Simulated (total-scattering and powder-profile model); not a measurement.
# A simulated diffractometer scan of Fe₂O₃

Hematite (Fe₂O₃) in the trigonal space group R3̄c; a = 5.038 Å and c = 13.772 Å. The scan is simulated, not measured: kinematic lines for Cu Kα₁ radiation, an instrument's peak width, crystallites of 25 nm, a background and counting noise; each point is the mean of six steps.

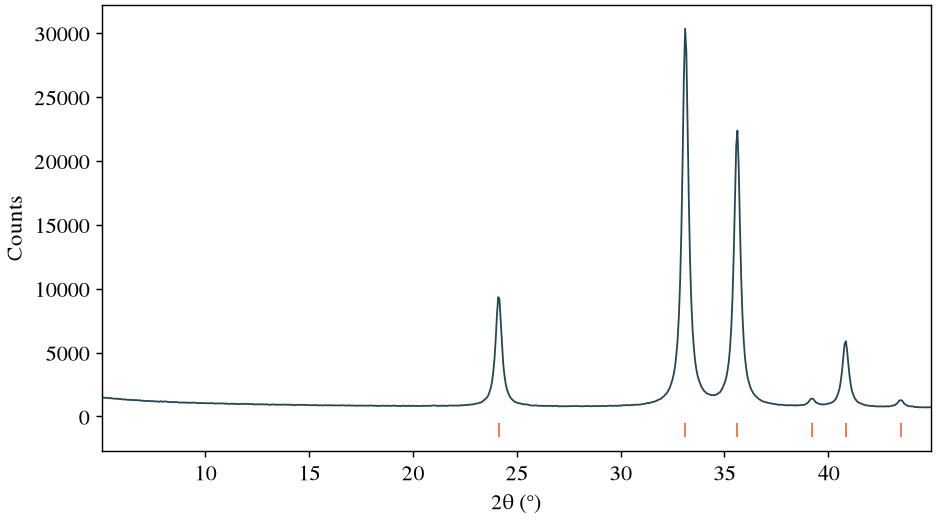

The ticks mark the lines that reach 0.4 % of the strongest; all four that reach 3 % of the strongest form maxima of their own. The highest peak, at 33.12°, is (104) with d = 2.703 Å.
